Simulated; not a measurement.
# AlH4+ (triplet): correlated methods under varied settings at distance Al1–H5 = 2.324 Å

What do other methods and options give for AlH4+ (triplet) at this geometry, and how long do they take?

Method: the settings change from run to run; program: unnamed code, Gaussian basis.

21 further runs of the same task are left out: 12 for a known fault of the program, 8 that didn't finish, 1 set aside as unsound or not needed.

## 1. The system

The geometry derives from a PBE0/def2-TZVP stationary point (not a proven minimum). One bond is set to the value named and the two fragments are kept rigid.

5 atoms, charge 1, spin multiplicity 3.

Atoms are counted from 1 here; the program's logs count them from 0.

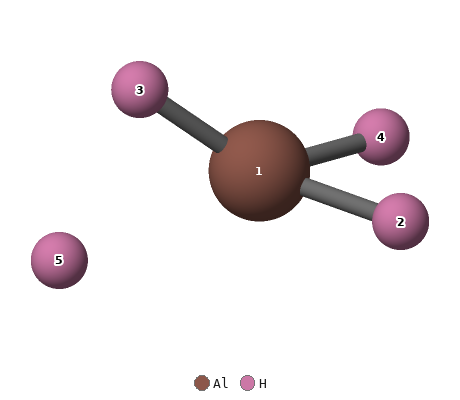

The geometry (aluminium brown, hydrogen pink); atoms are numbered from 1 in the order of the file.

## 2. MRCISD+Q(6,8)/STO-3G

The input, in.yaml:

```yaml
crystal:
  periodic: [false, false, false]
  atoms:
    - {symbol: Al, position_ang: [-0.008179, 0.018154, 0.008030]}
    - {symbol: H, position_ang: [0.613002, 1.428583, 0.633946]}
    - {symbol: H, position_ang: [-0.633132, -1.389262, 0.636964]}
    - {symbol: H, position_ang: [-0.638073, 1.421675, -0.624669]}
    - {symbol: H, position_ang: [0.877136, -1.946952, -0.861196]}
basis:
  gaussian: {orbitals: STO-3G}
total_charge: 1
magnetization: {spin_polarized: false, initial_magnetization: 2}
correlation: {method: fic_mrcisd_q, electrons: all, active_space: {window: {electrons: 6, orbitals: 8}, states: [{multiplicity: 3, weights: [0.5, 1, 1, 1]}, {multiplicity: 5, weights: [1]}]}}
```

The run is started by

```sh
$ dft run in.yaml --threads 1 --pin off --events-out ev --progress --plain --max-ram 2393MiB
```

The log of the run:

```text
Functional definition: HF
  name "HF"
  cite "Fock, Z. Phys. 61, 126 (1930) doi:10.1007/BF01340294"
  parent pbe
  exchange = exact_x
  correlation = 0
200 factors; integrals over basis functions are off by at most 2.7e-8 eV
mean field evaluation 1: about -6553.2549 eV, gradient 9.6e0 eV
mean field evaluation 2: about -6553.2614 eV, gradient 9.6e0 eV
mean field evaluation 4: about -6554.1313 eV, gradient 4.9e-1 eV
mean field evaluation 8: about -6554.1324 eV, gradient 7.1e-6 eV
mean field evaluation 16: about -6551.8441 eV, gradient 9.7e0 eV
mean field -6554.13237772 eV, -240.8599223306 hartree, gradient 6.9e-7 eV, S^2 2.000000; 2 other end points of the search recorded, 0 dependent functions left out
reference -6554.13237772 eV, -240.8599223306 hartree; 9, 7 occupied and 4, 6 virtual orbitals, 200 factors
state -6555.99834811 eV, -240.9284954777 hartree
state -6552.60666531 eV, -240.8038534338 hartree
state -6551.65457510 eV, -240.7688647641 hartree
state -6549.87325493 eV, -240.7034024550 hartree
contracted CI cycle   1: correlation 0.00000000 eV, 0.0000000000 hartree, residual 6.39e0 eV
contracted CI cycle   2: correlation -0.20537770 eV, -0.0075474911 hartree, residual 7.00e-1 eV
contracted CI cycle   3: correlation -0.21008319 eV, -0.0077204149 hartree, residual 6.06e-2 eV
contracted CI cycle   4: correlation -0.21010854 eV, -0.0077213465 hartree, residual 6.56e-3 eV
contracted CI cycle   5: correlation -0.21010883 eV, -0.0077213572 hartree, residual 6.39e-4 eV
state -6555.99834811 eV, -240.9284954777 hartree; corrected -6556.20870848 eV, -240.9362260788 hartree
contracted CI cycle   1: correlation 0.00000000 eV, 0.0000000000 hartree, residual 6.28e0 eV
contracted CI cycle   2: correlation -0.20235284 eV, -0.0074363298 hartree, residual 6.75e-1 eV
contracted CI cycle   3: correlation -0.20678838 eV, -0.0075993329 hartree, residual 5.89e-2 eV
contracted CI cycle   4: correlation -0.20681258 eV, -0.0076002220 hartree, residual 6.65e-3 eV
contracted CI cycle   5: correlation -0.20681288 eV, -0.0076002332 hartree, residual 6.62e-4 eV
state -6552.60666531 eV, -240.8038534338 hartree; corrected -6552.81372737 eV, -240.8114628241 hartree
contracted CI cycle   1: correlation 0.00000000 eV, 0.0000000000 hartree, residual 6.20e0 eV
contracted CI cycle   2: correlation -0.19907176 eV, -0.0073157523 hartree, residual 6.61e-1 eV
contracted CI cycle   3: correlation -0.20336397 eV, -0.0074734880 hartree, residual 5.73e-2 eV
contracted CI cycle   4: correlation -0.20338691 eV, -0.0074743310 hartree, residual 6.69e-3 eV
contracted CI cycle   5: correlation -0.20338722 eV, -0.0074743425 hartree, residual 7.09e-4 eV
state -6551.65457510 eV, -240.7688647641 hartree; corrected -6551.85820560 eV, -240.7763480468 hartree
contracted CI cycle   1: correlation 0.00000000 eV, 0.0000000000 hartree, residual 6.14e0 eV
contracted CI cycle   2: correlation -0.19631791 eV, -0.0072145502 hartree, residual 6.44e-1 eV
contracted CI cycle   3: correlation -0.20048380 eV, -0.0073676437 hartree, residual 5.00e-2 eV
contracted CI cycle   4: correlation -0.20050233 eV, -0.0073683247 hartree, residual 6.12e-3 eV
contracted CI cycle   5: correlation -0.20050258 eV, -0.0073683340 hartree, residual 6.13e-4 eV
state -6549.87325493 eV, -240.7034024550 hartree; corrected -6550.07400015 eV, -240.7107797059 hartree
state -6550.24178780 eV, -240.7169457881 hartree
contracted CI cycle   1: correlation 0.00000000 eV, 0.0000000000 hartree, residual 6.15e0 eV
contracted CI cycle   2: correlation -0.19889702 eV, -0.0073093308 hartree, residual 6.35e-1 eV
contracted CI cycle   3: correlation -0.20290954 eV, -0.0074567881 hartree, residual 4.84e-2 eV
contracted CI cycle   4: correlation -0.20292533 eV, -0.0074573682 hartree, residual 5.23e-3 eV
contracted CI cycle   5: correlation -0.20292549 eV, -0.0074573743 hartree, residual 4.95e-4 eV
state -6550.24178780 eV, -240.7169457881 hartree; corrected -6550.44495792 eV, -240.7244121524 hartree
Total energy: -6551.84338784 eV, -240.7758035041 hartree
```

Wall time 7.5 s (1 thread of Arm Neoverse V1, shared host).

From the report: 1,560 determinants; active occupations (of the averaged states) 1.86, 1.32, 1.10, 1.04, 0.55, 0.06, 0.05, 0.02.

## 3. CASCI(4,6)/def2-mTZVP

The input, in.yaml:

```yaml
crystal:
  periodic: [false, false, false]
  atoms:
    - {symbol: Al, position_ang: [-0.008179, 0.018154, 0.008030]}
    - {symbol: H, position_ang: [0.613002, 1.428583, 0.633946]}
    - {symbol: H, position_ang: [-0.633132, -1.389262, 0.636964]}
    - {symbol: H, position_ang: [-0.638073, 1.421675, -0.624669]}
    - {symbol: H, position_ang: [0.877136, -1.946952, -0.861196]}
basis:
  gaussian: {orbitals: def2-mTZVP}
total_charge: 1
magnetization: {spin_polarized: false, initial_magnetization: 2}
correlation: {active_space: {window: {electrons: 4, orbitals: 6}, fixed_orbitals: true, states: [{multiplicity: 3, weights: [1, 0.5, 1]}]}}
scf: {lower_state_search: off}
```

The command is unchanged.

The log of the run:

```text
Functional definition: HF
  name "HF"
  cite "Fock, Z. Phys. 61, 126 (1930) doi:10.1007/BF01340294"
  parent pbe
  exchange = exact_x
  correlation = 0
these checks for a lower state are left out or cut short: stability, starts, cluster_reference, orbital_swaps, neighbouring_geometries, increment
593 factors; integrals over basis functions are off by at most 2.5e-7 eV
mean field evaluation 1: about -6631.6075 eV, gradient 8.0e0 eV
mean field evaluation 2: about -6631.6091 eV, gradient 8.0e0 eV
mean field evaluation 4: about -6632.6122 eV, gradient 1.2e0 eV
mean field evaluation 8: about -6632.6316 eV, gradient 1.4e-3 eV
mean field -6632.63156336 eV, -243.7447141943 hartree, gradient 1.7e-6 eV, S^2 2.000000; 0 other end points of the search recorded, 0 dependent functions left out
reference -6632.63156336 eV, -243.7447141943 hartree; 9, 7 occupied and 25, 27 virtual orbitals, 593 factors
state -6632.81472435 eV, -243.7514452364 hartree
state -6628.76385578 eV, -243.6025785622 hartree
state -6628.37363478 eV, -243.5882382051 hartree
Total energy: -6630.22811480 eV, -243.6563890890 hartree
Checks for a lower state left out: stability, starts, cluster_reference, orbital_swaps, neighbouring_geometries, increment
```

Wall time 0.18 s (1 thread of Arm Neoverse V1, shared host).

From the report: 112 determinants; active occupations (of the averaged states) 1.50, 1.17, 1.05, 0.25, 0.02, 0.01.

## 4. BCCD(T)/6-31G

The input, in.yaml:

```yaml
crystal:
  periodic: [false, false, false]
  atoms:
    - {symbol: Al, position_ang: [-0.008179, 0.018154, 0.008030]}
    - {symbol: H, position_ang: [0.613002, 1.428583, 0.633946]}
    - {symbol: H, position_ang: [-0.633132, -1.389262, 0.636964]}
    - {symbol: H, position_ang: [-0.638073, 1.421675, -0.624669]}
    - {symbol: H, position_ang: [0.877136, -1.946952, -0.861196]}
basis:
  gaussian: {orbitals: 6-31G}
total_charge: 1
magnetization: {spin_polarized: true, initial_magnetization: 2}
hamiltonian: {xc: {name: PBE}}
correlation: {method: bccd_t, electrons: outside_noble_gas}
accuracy: high
```

The command is unchanged.

The log of the run:

```text
Functional definition: PBE
  name "PBE"
  cite "Perdew, Burke & Ernzerhof, Phys. Rev. Lett. 77, 3865 (1996) doi:10.1103/PhysRevLett.77.3865"
  parent pbe
  parameter kappa = 0.804
  parameter beta = 0.06672455060314922
  exchange = pbe_x(kappa = kappa, mu = beta*pi^2/3)
  correlation = pbe_c(beta = beta)
480 factors; integrals over basis functions are off by at most 3.4e-9 eV
mean field evaluation 1: about -6642.5040 eV, gradient 6.8e0 eV
mean field evaluation 2: about -6642.4975 eV, gradient 6.8e0 eV
mean field evaluation 4: about -6643.0244 eV, gradient 1.2e0 eV
mean field evaluation 8: about -6643.0458 eV, gradient 1.6e-2 eV
mean field evaluation 16: about -6643.0459 eV, gradient 1.1e-6 eV
mean field -6643.04585612 eV, -244.1274323944 hartree, gradient 1.9e-8 eV, S^2 2.007612; 0 other end points of the search recorded, 0 dependent functions left out
5 core orbitals not correlated: weight in the atoms' cores, before any rotation towards them, 1.000 or more for the frozen orbitals, at most 0.000 for the correlated occupied ones
reference -6631.19957603 eV, -243.6920896305 hartree; 4, 2 occupied and 12, 14 virtual orbitals, 480 factors
second order -1.12519656 eV of doubles, -0.23721657 eV of singles
cycle   1  -1.71597353 eV  change   -3.5e-1 eV  update   6.3e-2
cycle   2  -1.90840824 eV  change   -1.9e-1 eV  update   3.0e-2
cycle   3  -1.92373453 eV  change   -1.5e-2 eV  update   9.7e-3
cycle   4  -1.92976183 eV  change   -6.0e-3 eV  update   3.8e-3
cycle   5  -1.93021145 eV  change   -4.5e-4 eV  update   1.4e-3
cycle   6  -1.93031974 eV  change   -1.1e-4 eV  update   6.1e-4
cycle   7  -1.93081753 eV  change   -5.0e-4 eV  update   2.8e-4
cycle   8  -1.93077835 eV  change    3.9e-5 eV  update   1.3e-4
cycle   9  -1.93081274 eV  change   -3.4e-5 eV  update   7.4e-5
cycle  10  -1.93086038 eV  change   -4.8e-5 eV  update   3.4e-5
cycle  11  -1.93089314 eV  change   -3.3e-5 eV  update   1.8e-5
cycle  12  -1.93089307 eV  change    6.8e-8 eV  update   8.0e-6
cycle  13  -1.93089267 eV  change    4.0e-7 eV  update   2.9e-6
cycle  14  -1.93089387 eV  change   -1.2e-6 eV  update   1.3e-6
cycle  15  -1.93089400 eV  change   -1.3e-7 eV  update   5.3e-7
cycle  16  -1.93089390 eV  change    1.0e-7 eV  update   2.3e-7
cycle  17  -1.93089377 eV  change    1.3e-7 eV  update   9.9e-8
cycle  18  -1.93089377 eV  change    6.0e-9 eV  update   4.9e-8
cycle  19  -1.93089380 eV  change   -2.8e-8 eV  update   3.1e-8
cycle  20  -1.93089380 eV  change   -4.9e-9 eV  update   2.3e-8
cycle  21  -1.93089364 eV  change    1.6e-7 eV  update   7.5e-8
cycle  22  -1.93089358 eV  change    6.4e-8 eV  update   3.6e-8
cycle  23  -1.93089356 eV  change    1.8e-8 eV  update   1.1e-8
cycle  24  -1.93089355 eV  change    6.9e-9 eV  update   4.6e-9
cycle  25  -1.93089355 eV  change    1.1e-9 eV  update   1.9e-9
cycle  26  -1.93089355 eV  change  -4.9e-10 eV  update  8.6e-10
cycle  27  -1.93089355 eV  change   1.5e-11 eV  update  3.8e-10
perturbative correction -0.02722116 eV, -0.0010003593 hartree
Total energy: -6633.15769074 eV, -243.7640490191 hartree
```

It took 2.2 s on 1 thread of Arm Neoverse V1, shared host.

From the report: ⟨S²⟩ of the determinant 2.008 (pure triplet: 2.00); correlation -1.9581 eV; largest double amplitude 0.06.

## 5. CISD/cc-pVDZ

Changes to in.yaml since step 4:

```diff
@@ -9,7 +9,6 @@
 basis:
-  gaussian: {orbitals: 6-31G}
+  gaussian: {orbitals: cc-pVDZ}
 total_charge: 1
-magnetization: {spin_polarized: true, initial_magnetization: 2}
-hamiltonian: {xc: {name: PBE}}
-correlation: {method: bccd_t, electrons: outside_noble_gas}
-accuracy: high
+magnetization: {spin_polarized: false, initial_magnetization: 2}
+correlation: {active_space: {ras: {orbitals: [7, 2, 29], electrons: 16, max_holes: 2, max_particles: 2}, fixed_orbitals: true}}
+output: {forces: true}
```

Launched as before.

The log of the run:

```text
Functional definition: HF
  name "HF"
  cite "Fock, Z. Phys. 61, 126 (1930) doi:10.1007/BF01340294"
  parent pbe
  exchange = exact_x
  correlation = 0
352 factors; integrals over basis functions are off by at most 1.2e-3 eV
mean field evaluation 1: about -6631.8298 eV, gradient 7.8e0 eV
mean field evaluation 2: about -6631.8316 eV, gradient 7.8e0 eV
mean field evaluation 4: about -6632.7532 eV, gradient 1.1e0 eV
mean field evaluation 8: about -6632.7761 eV, gradient 8.6e-5 eV
mean field evaluation 16: about -6630.6770 eV, gradient 1.0e1 eV
mean field -6632.77606958 eV, -243.7500247001 hartree, gradient 2.4e-6 eV, S^2 2.000000; 2 other end points of the search recorded, 0 dependent functions left out
reference -6632.77606958 eV, -243.7500247001 hartree; 9, 7 occupied and 29, 31 virtual orbitals, 352 factors
state -6635.36263429 eV, -243.8450792000 hartree
the calculation of the forces begins
Total energy: -6635.36263429 eV, -243.8450792000 hartree
Atom 0 at    -0.008179     0.018154     0.008030 Å, force    -0.865889    -1.628762     0.869641 eV/Å
Atom 1 at     0.613002     1.428583     0.633946 Å, force     0.222749     0.119389    -0.121756 eV/Å
Atom 2 at    -0.633132    -1.389262     0.636964 Å, force     0.480279     0.993032    -0.482852 eV/Å
Atom 3 at    -0.638073     1.421675    -0.624669 Å, force     0.122438     0.118835    -0.222671 eV/Å
Atom 4 at     0.877136    -1.946952    -0.861196 Å, force     0.040423     0.397507    -0.042362 eV/Å
Dipole moment:     0.172710     0.066168    -0.172038 e Å
```

Run time: 10 s. Hardware: 1 thread of Arm Neoverse V1, shared host.

From the report: 178,500 determinants.

(Part 1 of 2 ends here.)
